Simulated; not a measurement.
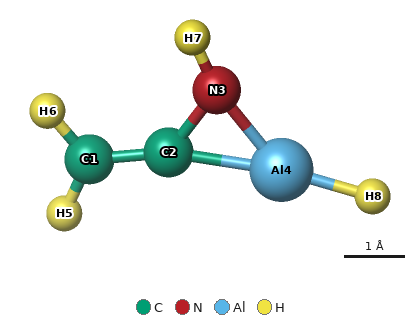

*The starting structure (ball-and-stick view, seen at a tilt; atoms are numbered from 1 in the order of the input). Sticks mark near contacts.*

Bond lengths as drawn: Al–C 1.91 Å, Al–H 1.59 Å, Al–N 1.78 Å, C–C 1.34 Å, C–H 1.10 to 1.11 Å, C–N 1.44 Å and H–N 1.03 Å.

# Geometry relaxation, with input and output: C₂H₄AlN

The run: geometry relaxation of C₂H₄AlN. Method and program: RKS PBE0-D4/def2-TZVP.

Figures and captions count atoms from 1; the log counts them from 0 in places.

## Output
```
Functional definition: PBE0
  name "PBE0"
  cite "Adamo & Barone, J. Chem. Phys. 110, 6158 (1999) doi:10.1063/1.478522"
  cite "Perdew, Burke & Ernzerhof, Phys. Rev. Lett. 77, 3865 (1996) doi:10.1103/PhysRevLett.77.3865"
  parent pbe
  parameter a = 0.25
  parameter kappa = 0.804
  parameter beta = 0.06672455060314922
  exchange = (1 - a)*pbe_x(kappa = kappa, mu = beta*pi^2/3) + a*exact_x
  correlation = pbe_c(beta = beta)
970 factors; their error is unknown
mean field evaluation 1: about -10207.2522 eV, gradient 6.8e1 eV
mean field evaluation 2: about -10149.3141 eV, gradient 1.4e2 eV
mean field evaluation 4: about -10218.0723 eV, gradient 9.2e0 eV
mean field evaluation 8: about -10218.2666 eV, gradient 2.3e-1 eV
mean field evaluation 16: about -10218.2822 eV, gradient 5.8e-4 eV
mean field -10218.28218486 eV, -375.5149440930 hartree, gradient 3.6e-5 eV, S^2 0.000000; 0 other end points of the search recorded, 0 dependent functions left out
the calculation of the forces begins
reference -10218.28221568 eV, -375.5149452257 hartree; 18, 18 occupied and 136, 136 virtual orbitals, 970 factors
relax step   1: F+E_penalty+E_count = -10218.40237940 eV  Δ(F+E_penalty+E_count) = +0.000e0 eV  max|allowed force component| = 5.950e-1 eV/Å  Δτ_max = 0.0000 Å  (30 SCF iters, accepted)
these checks for a lower state are left out or cut short: starts, cluster_reference, orbital_swaps, neighbouring_geometries, increment
970 factors; their error is unknown
mean field -10218.32125825 eV, -375.5163800136 hartree, gradient 1.5e-5 eV, S^2 0.000000; 0 other end points of the search recorded, 0 dependent functions left out
the calculation of the forces begins
reference -10218.32128898 eV, -375.5163811432 hartree; 18, 18 occupied and 136, 136 virtual orbitals, 970 factors
relax step   2: F+E_penalty+E_count = -10218.44206159 eV  Δ(F+E_penalty+E_count) = -3.968e-2 eV  max|allowed force component| = 4.079e-1 eV/Å  Δτ_max = 0.0319 Å  (33 SCF iters, accepted)
these checks for a lower state are left out or cut short: starts, cluster_reference, orbital_swaps, neighbouring_geometries, increment
970 factors; their error is unknown
mean field evaluation 32: about -10218.3270 eV, gradient 1.4e-5 eV
mean field -10218.32704963 eV, -375.5165928432 hartree, gradient 1.4e-5 eV, S^2 0.000000; 0 other end points of the search recorded, 0 dependent functions left out
the calculation of the forces begins
reference -10218.32708032 eV, -375.5165939711 hartree; 18, 18 occupied and 136, 136 virtual orbitals, 970 factors
relax step   3: F+E_penalty+E_count = -10218.44821356 eV  Δ(F+E_penalty+E_count) = -6.152e-3 eV  max|allowed force component| = 9.738e-2 eV/Å  Δτ_max = 0.0190 Å  (33 SCF iters, accepted)
these checks for a lower state are left out or cut short: starts, cluster_reference, orbital_swaps, neighbouring_geometries, increment
970 factors; their error is unknown
mean field -10218.32738079 eV, -375.5166050131 hartree, gradient 1.4e-5 eV, S^2 0.000000; 0 other end points of the search recorded, 0 dependent functions left out
the calculation of the forces begins
reference -10218.32741147 eV, -375.5166061405 hartree; 18, 18 occupied and 136, 136 virtual orbitals, 970 factors
relax step   4: F+E_penalty+E_count = -10218.44859706 eV  Δ(F+E_penalty+E_count) = -3.835e-4 eV  max|allowed force component| = 9.174e-2 eV/Å  Δτ_max = 0.0243 Å  (33 SCF iters, accepted)
these checks for a lower state are left out or cut short: starts, cluster_reference, orbital_swaps, neighbouring_geometries, increment
970 factors; their error is unknown
mean field -10218.32798809 eV, -375.5166273309 hartree, gradient 1.5e-5 eV, S^2 0.000000; 0 other end points of the search recorded, 0 dependent functions left out
the calculation of the forces begins
reference -10218.32801876 eV, -375.5166284578 hartree; 18, 18 occupied and 136, 136 virtual orbitals, 970 factors
relax step   5: F+E_penalty+E_count = -10218.44915951 eV  Δ(F+E_penalty+E_count) = -5.625e-4 eV  max|allowed force component| = 9.905e-2 eV/Å  Δτ_max = 0.0122 Å  (33 SCF iters, accepted)
these checks for a lower state are left out or cut short: starts, cluster_reference, orbital_swaps, neighbouring_geometries, increment
970 factors; their error is unknown
mean field -10218.32853497 eV, -375.5166474284 hartree, gradient 1.4e-5 eV, S^2 0.000000; 0 other end points of the search recorded, 0 dependent functions left out
the calculation of the forces begins
reference -10218.32856565 eV, -375.5166485556 hartree; 18, 18 occupied and 136, 136 virtual orbitals, 970 factors
relax step   6: F+E_penalty+E_count = -10218.44969524 eV  Δ(F+E_penalty+E_count) = -5.357e-4 eV  max|allowed force component| = 2.374e-2 eV/Å  Δτ_max = 0.0093 Å  (34 SCF iters, accepted)
these checks for a lower state are left out or cut short: starts, cluster_reference, orbital_swaps, neighbouring_geometries, increment
970 factors; their error is unknown
mean field -10218.32856024 eV, -375.5166483570 hartree, gradient 1.4e-5 eV, S^2 0.000000; 0 other end points of the search recorded, 0 dependent functions left out
the calculation of the forces begins
reference -10218.32859092 eV, -375.5166494843 hartree; 18, 18 occupied and 136, 136 virtual orbitals, 970 factors
relax step   7: F+E_penalty+E_count = -10218.44972021 eV  Δ(F+E_penalty+E_count) = -2.497e-5 eV  max|allowed force component| = 8.661e-3 eV/Å  Δτ_max = 0.0018 Å  (34 SCF iters, accepted)
these checks for a lower state are left out or cut short: starts, cluster_reference, orbital_swaps, neighbouring_geometries, increment
970 factors; their error is unknown
mean field evaluation 64: about -10218.3284 eV, gradient 3.5e-1 eV
mean field -10218.32856671 eV, -375.5166485948 hartree, gradient 1.4e-5 eV, S^2 0.000000; 0 other end points of the search recorded, 0 dependent functions left out
the calculation of the forces begins
reference -10218.32859739 eV, -375.5166497221 hartree; 18, 18 occupied and 136, 136 virtual orbitals, 970 factors
relax step   8: F+E_penalty+E_count = -10218.44972922 eV  Δ(F+E_penalty+E_count) = -9.004e-6 eV  max|allowed force component| = 1.453e-3 eV/Å  Δτ_max = 0.0013 Å  (34 SCF iters, accepted)
```

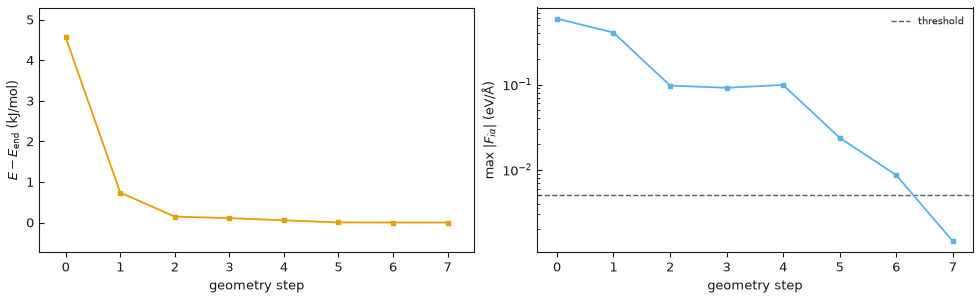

*Progress of the relaxation, step by step (the first geometry is step 0 here and step 1 in the log).*

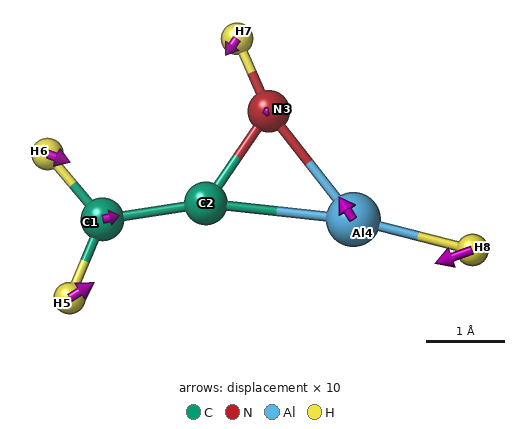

*The starting structure with the displacements as pink arrows, magnified 10 times (ball-and-stick view, seen on its broad side). The two geometries are laid on each other by the best rigid fit.*

The largest move after the best rigid fit is that of H8, 0.052 Å. Largest moves by element: H 0.052 Å, Al 0.036 Å, C 0.024 Å, N 0.009 Å. Among the contacts that change: N3–Al4 1.778 → 1.747 Å, C2–Al4 1.910 → 1.880 Å, C1–H5 1.100 → 1.082 Å, C1–H6 1.106 → 1.088 Å. Among the angles that change: C2–Al4–H8 171.8° → 168.9°, N3–Al4–H8 142.5° → 144.9°. After 7 geometry steps the energy has fallen by 4.57 kJ/mol. The largest force component goes from 0.59 to 0.0015 eV/Å. (Atoms are counted from 1 in the order of the input.)

```
970 factors; their error is unknown
mean field -10218.32856671 eV, -375.5166485948 hartree, gradient 1.4e-5 eV, S^2 0.000000; 1 other end points of the search recorded, 0 dependent functions left out
the calculation of the forces begins
reference -10218.32859739 eV, -375.5166497221 hartree; 18, 18 occupied and 136, 136 virtual orbitals, 970 factors
Total energy: -10218.44975989 eV, -375.5211023620 hartree
Atom 0 at    -0.360664     1.420894    -0.467880 Å, force     0.000473     0.001453    -0.000445 eV/Å
Atom 1 at    -0.202704     0.152436    -0.107537 Å, force     0.001071    -0.000987     0.001292 eV/Å
Atom 2 at     0.909002    -0.549372     0.448924 Å, force    -0.000723    -0.000586    -0.000242 eV/Å
Atom 3 at    -0.409741    -1.679311     0.261551 Å, force    -0.000421    -0.000535    -0.000002 eV/Å
Atom 4 at    -1.301012     1.764502    -0.878167 Å, force     0.000031    -0.000196    -0.000198 eV/Å
Atom 5 at     0.439703     2.150960    -0.364818 Å, force     0.000065    -0.000416     0.000320 eV/Å
Atom 6 at     1.787796    -0.091670     0.645235 Å, force    -0.000670     0.001246    -0.000708 eV/Å
Atom 7 at    -0.862380    -3.168439     0.462690 Å, force     0.000174     0.000021    -0.000017 eV/Å
Dipole moment:     0.039673    -0.479630     0.129422 e Å
```

## Trajectory as extended XYZ (Å, eV, eV/Å), 8 frames, from step=1 to step=8
```
8
Properties=species:S:1:pos:R:3:forces:R:3 step=1 energy=-10218.40238
C    -0.3657    1.4432   -0.4733    0.0994  -0.3500   0.1012
C    -0.2000    0.1597   -0.1073    0.0508   0.3099  -0.0525
N     0.9103   -0.5579    0.4518   -0.2014   0.1013  -0.0955
Al   -0.4387   -1.6999    0.2564    0.5356   0.5950   0.0445
H    -1.3197    1.7949   -0.8921    0.5269  -0.2280   0.2430
H     0.4518    2.1807   -0.3702   -0.4378  -0.3825  -0.0516
H     1.8084   -0.1052    0.6560   -0.5885  -0.2660  -0.1417
H    -0.8463   -3.2155    0.4786    0.0151   0.2202  -0.0475
8
Properties=species:S:1:pos:R:3:forces:R:3 step=2 energy=-10218.44206
C    -0.3612    1.4283   -0.4734    0.0480  -0.0257   0.0548
C    -0.1978    0.1586   -0.1085   -0.0148  -0.0987   0.0107
N     0.9089   -0.5509    0.4492   -0.2108  -0.0953  -0.0492
Al   -0.4285   -1.6867    0.2574    0.3447   0.4079   0.0187
H    -1.3066    1.7734   -0.8819    0.1378  -0.0594   0.0529
H     0.4417    2.1616   -0.3629   -0.1228  -0.0969  -0.0336
H     1.7953   -0.0994    0.6487   -0.1656  -0.0683  -0.0404
H    -0.8517   -3.1849    0.4712   -0.0164   0.0365  -0.0140
8
Properties=species:S:1:pos:R:3:forces:R:3 step=3 energy=-10218.44821
C    -0.3652    1.4251   -0.4564    0.0869   0.0105  -0.0918
C    -0.2001    0.1569   -0.1013   -0.0974  -0.0490   0.0037
N     0.9070   -0.5501    0.4491    0.0052  -0.0411   0.0104
Al   -0.4162   -1.6772    0.2573    0.0422   0.0300   0.0182
H    -1.3005    1.7627   -0.8809   -0.0362   0.0126   0.0233
H     0.4424    2.1498   -0.3777   -0.0114   0.0272   0.0396
H     1.7873   -0.0977    0.6483    0.0253   0.0179   0.0017
H    -0.8546   -3.1695    0.4615   -0.0146  -0.0080  -0.0051
8
Properties=species:S:1:pos:R:3:forces:R:3 step=4 energy=-10218.44860
C    -0.3574    1.4183   -0.4783    0.0198   0.0645   0.0917
C    -0.1976    0.1527   -0.1111   -0.0839   0.0070  -0.0456
N     0.9073   -0.5504    0.4488    0.0765   0.0003   0.0218
Al   -0.4128   -1.6755    0.2608   -0.0352  -0.0757  -0.0022
H    -1.3029    1.7632   -0.8737   -0.0082  -0.0056  -0.0397
H     0.4355    2.1543   -0.3578    0.0055  -0.0072  -0.0348
H     1.7871   -0.0970    0.6458    0.0349   0.0222   0.0085
H    -0.8593   -3.1656    0.4655   -0.0093  -0.0054   0.0003
8
Properties=species:S:1:pos:R:3:forces:R:3 step=5 energy=-10218.44916
C    -0.3589    1.4212   -0.4666   -0.0990  -0.0327  -0.0189
C    -0.2073    0.1510   -0.1078    0.0756   0.0848  -0.0241
N     0.9080   -0.5470    0.4446   -0.0157  -0.0958   0.0429
Al   -0.4092   -1.6808    0.2621    0.0210   0.0157   0.0024
H    -1.2971    1.7642   -0.8830    0.0044   0.0141   0.0139
H     0.4390    2.1519   -0.3573    0.0284  -0.0040  -0.0030
H     1.7875   -0.0911    0.6420   -0.0144   0.0187  -0.0107
H    -0.8620   -3.1693    0.4660   -0.0002  -0.0008  -0.0023
8
Properties=species:S:1:pos:R:3:forces:R:3 step=6 energy=-10218.44969
C    -0.3602    1.4214   -0.4684   -0.0128  -0.0078   0.0009
C    -0.2030    0.1527   -0.1077   -0.0030   0.0187  -0.0047
N     0.9080   -0.5490    0.4484    0.0124  -0.0237   0.0087
Al   -0.4103   -1.6794    0.2608    0.0004   0.0030   0.0012
H    -1.3015    1.7652   -0.8766    0.0040   0.0005  -0.0031
H     0.4403    2.1512   -0.3665    0.0026   0.0001   0.0027
H     1.7872   -0.0932    0.6469   -0.0012   0.0098  -0.0047
H    -0.8607   -3.1689    0.4632   -0.0022  -0.0006  -0.0009
8
Properties=species:S:1:pos:R:3:forces:R:3 step=7 energy=-10218.44972
C    -0.3606    1.4212   -0.4681    0.0001  -0.0017   0.0026
C    -0.2026    0.1528   -0.1074   -0.0063   0.0019  -0.0054
N     0.9086   -0.5493    0.4484    0.0087  -0.0073   0.0073
Al   -0.4101   -1.6792    0.2614   -0.0021   0.0012  -0.0011
H    -1.3011    1.7646   -0.8782    0.0004   0.0003   0.0001
H     0.4396    2.1514   -0.3649    0.0007   0.0003  -0.0006
H     1.7878   -0.0929    0.6457   -0.0004   0.0057  -0.0025
H    -0.8615   -3.1686    0.4631   -0.0010  -0.0003  -0.0003
8
Properties=species:S:1:pos:R:3:forces:R:3 step=8 energy=-10218.44973
C    -0.3607    1.4209   -0.4679    0.0005   0.0015  -0.0004
C    -0.2027    0.1524   -0.1075    0.0011  -0.0010   0.0013
N     0.9090   -0.5494    0.4489   -0.0007  -0.0006  -0.0002
Al   -0.4097   -1.6793    0.2616   -0.0004  -0.0005   0.0000
H    -1.3010    1.7645   -0.8782    0.0000  -0.0002  -0.0002
H     0.4397    2.1510   -0.3648    0.0001  -0.0004   0.0003
H     1.7878   -0.0917    0.6452   -0.0007   0.0012  -0.0007
H    -0.8624   -3.1684    0.4627    0.0002   0.0000   0.0000
```

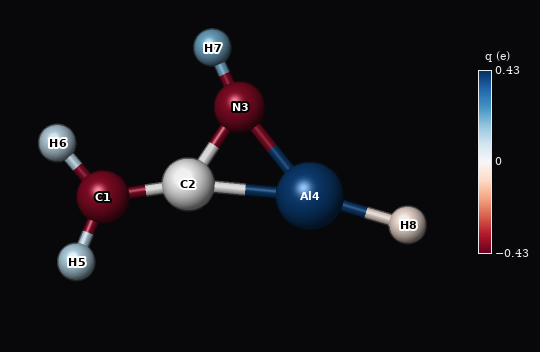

*Mulliken charges, as the colour of each atom (ball-and-stick view, seen on its broad side; atoms are numbered from 1 in the order of the input).*

By element: C −0.39 to 0.00, N −0.39, Al +0.41 and H −0.05 to +0.20 e.

This output came from the following input.

## Input file
```yaml
crystal:
  periodic: [false, false, false]
  atoms:
    - {symbol: C, position_ang: [-0.365718, 1.443209, -0.473290]}
    - {symbol: C, position_ang: [-0.199956, 0.159738, -0.107319]}
    - {symbol: N, position_ang: [0.910308, -0.557906, 0.451846]}
    - {symbol: Al, position_ang: [-0.438682, -1.699867, 0.256446]}
    - {symbol: H, position_ang: [-1.319746, 1.794893, -0.892089]}
    - {symbol: H, position_ang: [0.451779, 2.180663, -0.370212]}
    - {symbol: H, position_ang: [1.808351, -0.105234, 0.655991]}
    - {symbol: H, position_ang: [-0.846335, -3.215497, 0.478627]}
basis:
  gaussian: {orbitals: def2-TZVP}
hamiltonian: {xc: pbe0, dispersion: d4}
relax: {f_tol: 0.005, max_steps: 200}
```

Run as:
```bash
dft run in.yaml --threads 2 --pin off --events-out ev --progress --plain --max-ram 4352MiB
```

## Summary

```csv
quantity,value
outcome,converged
total energy,−10218.4498 eV
mean-field energy,−10218.3286 eV
dispersion energy,−0.1212 eV
SCF solution under orbital rotations,stable
largest force (length of the vector) at the end,0.002 eV/Å
dipole moment,2.39 D
hardware,"2 threads of Intel Xeon @ 2.50GHz, 11 GiB of memory available, shared host"
wall time,37 s (CPU time 69 s)
peak memory,0.32 GiB
```
